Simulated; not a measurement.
# The substitutional impurity As_Al in Al2O3 (R-3c) at charge 0, part 2 of 2

One charge state (0) of a substitutional impurity in Al2O3 (R-3c), run in a cell of 80 host atoms with 1 Al taken out and 1 As put in.

Plane-wave PAW DFT, PBEsol; relaxation and single points of a defect supercell.

So far: The structure; Relaxation, PBEsol.

**3. Levels and charges at this geometry**

Level of this step: plane-wave PAW DFT, PBEsol; single point of a neutral defect supercell on the structure relaxed with PBEsol; PAW set soft_1.

The relaxed structure is kept and the sampling changed to a 2×2×2 shifted mesh. This run also reports how far each state near the gap is spread.

The sampling is now a 2×2×2 shifted mesh.

Contents of q0.point/input.yaml:

```yaml
crystal:
  checkpoint: "../q0.relax.run"
  host: checkpoint
basis:
  ecutwfc: 420
  xc_grid: 2
hamiltonian:
  xc: pbesol
  pseudopotentials: { kind: paw, paw: { folder: soft_1 }, xc_functional: pbe }
kpoints:
  mp_grid: { grid: [2, 2, 2], shift: [0.5, 0.5, 0.5] }
scf:
  occupations: { method: fermi_dirac, width: 0.01 }
  max_iter: 100
output:
  forces: true
  eigenvalues: true
  charged_corrections:
    epsilon: [3.29, 3.29, 3.26]
    static_epsilon: [9.66, 9.66, 11.75]
    defect_position: [0.426023, 0.426023, 0.426023]
  eigenstates: { localisation: true }
  populations: true
  band_densities: [{ bands: [v1, v1] }, { bands: [c1, c1] }]
  write_density: true
  write_potential: true
  volumetric_format: npy
checkpoint:
  read: "../q0.relax.run"
  write: "../q0.point.run"
  compress: false
  write_wavefunctions: false
  write_every: 100000
```

Run with:

```bash
dft run input.yaml --threads 4 --pin off --max-ram 7536MiB --backend cpu --events-out ev --progress --plain --runs-dir out
```

Numbers of over 12 decimals in the logs are rounded to 6 here.

The log of the run:

```text
[...]
crystal.checkpoint: the structure is that of <dir>, a `relax` run, at its step 5: its result, under pbesol at a charge of 0 e; 80 atoms read, 0 with a starting moment; crystal.structure_sha256 for this input is
[...]
Crystal: 80 atoms, lattice volume = 684.717 Å³
Basis set: ecut = 420 eV, 13355 PW (Γ), exchange–correlation on 144×144×144 points (8 copies of the dense FFT grid, shifted against one another)
Bands: 278, of which v1, the nominal top of the filled ones, is band 198 counted from 1 (197 counted from 0)
Symmetry: 1 space group operations
[...]
k-points: 4 of 8 (time reversal used)
[...]
Stability of the state it starts from, as read at its close in the unpolarized treatment: not read negative (Ritz values of 1 − χ₀K, real part plus size of imaginary part, from 1.1 to 1.6, by its mixing steps under no symmetry)
[...]
iter 1 solved again at ethr=2.68e-7 eV; its pass at ethr=3.10e-3 eV (dr2=1.06e-3 eV) is discarded
[...]
SCF iter   6: F=-48112.601769 eV  HF=-48112.601769 eV  |F-HF|=4.80e-10  |Δ(HF+E_count)|=   7.10e-8  Δρ=2.20e-6  dr2=2.79e-8  ethr=2.53e-11  ⟨swp⟩=11.0  Hψ=7552  notcnv=0
SCF 1 converged in 6 iterations: F = -48112.601769 eV  dr2 = 2.79e-8
[...]
SCF converged after 6 iterations
Free energy (F): -48112.601769 eV
[...]
Internal energy: -48112.601769 eV  (E = F + TS)
E sigma→0 (E₀):  -48112.601769 eV
Fermi energy:    11.783041 eV
[...]
--- Forces (eV/Å), atoms counted from 1 ---
  atom   1  Al     0.00172848    -0.00003053     0.01876852
  atom   2  As    -0.00154632     0.00343613    -0.03881470
  [... 15 atoms left out ...]
  atom  18  O      0.00001851    -0.01980788    -0.02464332
  [... 1 atom left out ...]
  atom  20  O      0.00285224    -0.00072843     0.04424008
  [... 4 atoms left out ...]
  atom  25  O     -0.01584219     0.00994532    -0.02221707
  atom  26  O     -0.00170891    -0.00444084     0.04349042
  [... 6 atoms left out ...]
  atom  33  Al     0.01231481     0.00764562     0.00042496
  [... 13 atoms left out ...]
  atom  47  O      0.01678485     0.00873994    -0.02271229
  [... 1 atom left out ...]
  atom  49  O     -0.00099124     0.00242459     0.04527907
  [... 3 atoms left out ...]
  atom  53  Al    -0.01425416     0.00792658    -0.00087134
  [... 27 atoms left out ...]
  max |Σ_I F_I| component: 9.81e-6 eV/Å
--- Band table (eV) ---
[...]
[... further k-points left out ...]
--- Löwdin populations: 80 sites ---
  site symbol       q [e]
     0     Al      1.7671
     1     As     13.7163
  [... 15 atoms left out ...]
    17      O      6.7454
  [... 1 atom left out ...]
    19      O      6.7393
  [... 4 atoms left out ...]
    24      O      6.7457
    25      O      6.7395
  [... 6 atoms left out ...]
    32     Al      1.7606
  [... 13 atoms left out ...]
    46      O      6.7456
  [... 1 atom left out ...]
    48      O      6.7392
  [... 3 atoms left out ...]
    52     Al      1.7606
  [... 27 atoms left out ...]
  spilling = 0.007716 (of n_electrons = 396.000000)
--- Band densities, each state counted as filled ---
  window                                       electrons  max residual (eV)  cut levels
  bands: [v1, v1]                               2.000000             3.3e-9           0
  bands: [c1, c1]                               2.000000             5.0e-5           0
```

Wall time 69 s (4 threads of Arm Neoverse V1, shared host); peak memory 3.6 GiB; 4.3 min of CPU time.

The column dr2 measures how far the density is from self-consistency, as an energy; F and HF (Harris–Foulkes) agree once it is small.

Under PBEsol at a 2×2×2 shifted mesh the largest force component on this structure is 0.05 eV/Å.

From eigenstates.tsv, first k-point; energies on the run's zero. The participation number counts the atoms that a state is spread over, of 80; bands count from 0.

| spin | band | energy (eV) | occupation | participation | largest share on | share |
| --- | --- | --- | --- | --- | --- | --- |
| both | 192 | 7.425 | 2.00 | 32.4 | O67 | 0.07 |
| both | 193 | 7.446 | 2.00 | 43.8 | O79 | 0.05 |
| both | 194 | 7.505 | 2.00 | 30.9 | O59 | 0.08 |
| both | 195 | 7.627 | 2.00 | 49.6 | O76 | 0.03 |
| both | 196 | 7.636 | 2.00 | 49.0 | O79 | 0.03 |
| both | 197 | 9.780 | 2.00 | 8.0 | As2 | 0.23 |
| both | 198 | 13.677 | 0.00 | 5.6 | As2 | 0.40 |
| both | 199 | 14.256 | 0.00 | 71.0 | As2 | 0.05 |
| both | 200 | 14.557 | 0.00 | 5.1 | As2 | 0.40 |
| both | 201 | 14.569 | 0.00 | 5.1 | As2 | 0.41 |
| both | 202 | 15.675 | 0.00 | 77.8 | O5 | 0.02 |

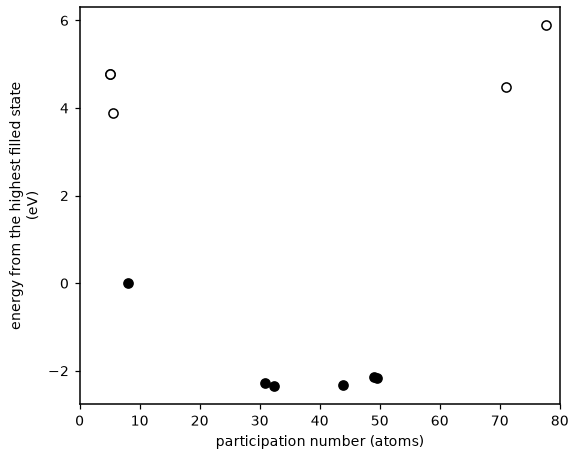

States next to the filling edge at the first k-point: energy against spread. Filled marks are occupied, open marks empty.

Under PBEsol at the first k-point of a 2×2×2 shifted mesh, the highest filled state is spread over 8 of 80 atoms, and the lowest empty one, 3.90 eV above it, is spread over 6 of 80 atoms.

Löwdin populations of the atoms near the centre, and their excess over far atoms of the same element, which can also hold differences between inequivalent host sites (the log counts sites from 0):

| atom | distance from the centre (Å) | electrons | excess |
| --- | --- | --- | --- |
| As2 | 0.11 | 13.716 | - |
| O20 | 2.06 | 6.739 | -0.035 |
| O49 | 2.06 | 6.739 | -0.035 |
| O26 | 2.07 | 6.739 | -0.035 |
| O18 | 2.07 | 6.745 | -0.029 |
| O25 | 2.07 | 6.746 | -0.029 |
| O47 | 2.08 | 6.746 | -0.029 |
| Al1 | 2.66 | 1.767 | 0.022 |

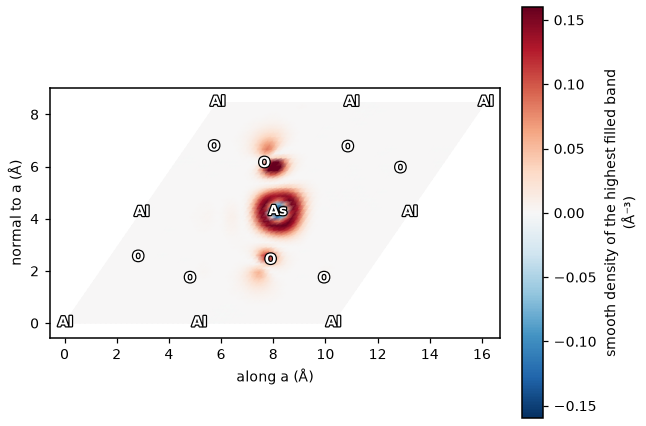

Smooth density of the highest filled band in the ac plane at fractional y = 0.426, through the centre, with atoms of As and O and Al within 0.45 Å of it.

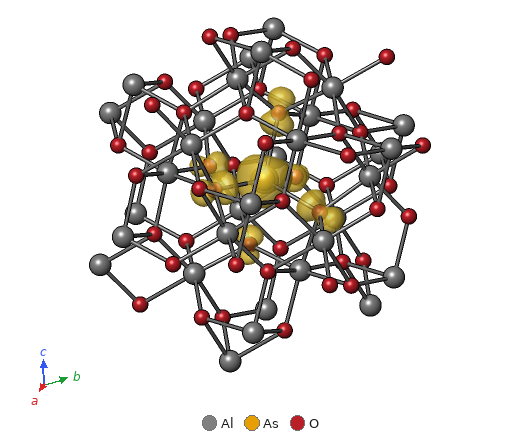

Surfaces of smooth density of the highest filled band = ±0.096 Å⁻³, which hold about 50 % of the integral of its size. The two colours are the two signs. Atoms within 5.5 Å of the centre are drawn.

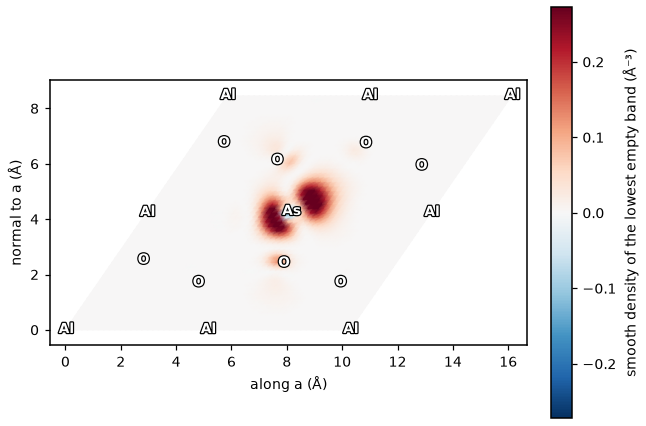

Smooth density of the lowest empty band in the ac plane at fractional y = 0.426, through the centre, with atoms of As and O and Al within 0.45 Å of it.

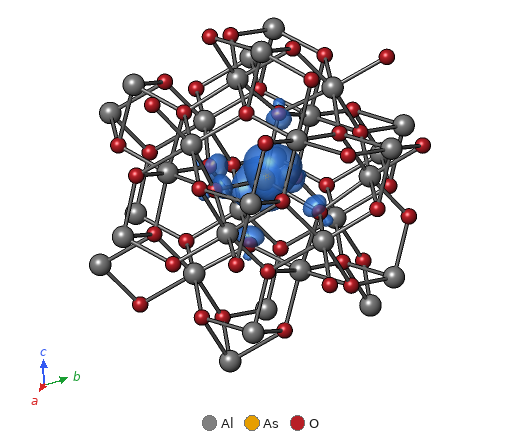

Surfaces of smooth density of the lowest empty band = ±0.083 Å⁻³, which hold about 50 % of the integral of its size. The two colours are the two signs. Atoms within 5.5 Å of the centre are drawn.

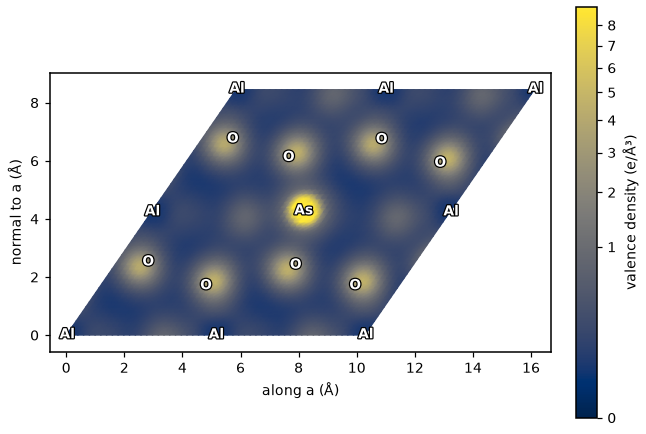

Valence density in the ac plane at fractional y = 0.426, through the centre, with atoms of As and O and Al within 0.45 Å of it. It is the smooth field of the valence electrons, not physical close to the nuclei. The colour scale is stretched toward low values.

**4. What came out**

* charge: 0
* total moment: none, the run has no spin polarisation
* energy gained in the first finished relaxation of this state as set up: 3.92 eV, from the randomly displaced start
* largest displacement from the ideal sites: 0.21 Å
* neighbours of As2: O 2.02, O 2.02, O 2.02, O 2.15, O 2.15, O 2.15 Å
* move of As2 off its site: 0.11 Å
* highest filled state at the first k-point: spread over 8 of 80 atoms
* lowest empty state at the first k-point: 3.90 eV above it, spread over 6 of 80 atoms

In words: At charge 0 the cell relaxes by 3.92 eV from its start (a figure that depends in part on that start) in its first finished relaxation; after the last one (PBEsol) atoms stand up to 0.21 Å from the ideal sites; at the first k-point the highest filled state is spread over 8 of 80 atoms and the lowest empty one lies 3.90 eV above it. place-levels (PBEsol) holds charge 0 at 0 μB, and puts (+1/0) at 2.24 eV (no change of the lowest state) and (0/−1) at 5.16 eV above the valence top, with a gap of 6.04 eV. The energy fell by 3.917 eV from the randomly displaced start; against the sites as typed, O26 ends farthest off, by 0.21 Å, once the mean shift is taken out. What this leaves open: PBEsol makes the gap too small and tends to spread out bound carriers.

[Logs are printed without paths, hosts, clocks, repeated set-up lines and the standing remarks that a program may print on its own settings, such as how far it seeks lower states.]

[Hosts, paths, dates, database ids (printed as entryN), source tags and the programs' standing remarks are cut or masked in the printed files.]

[A defect's name tells the site on which it was built; relaxed atoms can leave that site.]

[For some hosts the program warned that the k-mesh of the response run may be too coarse for force constants and the static dielectric constant; such warnings are not shown here.]
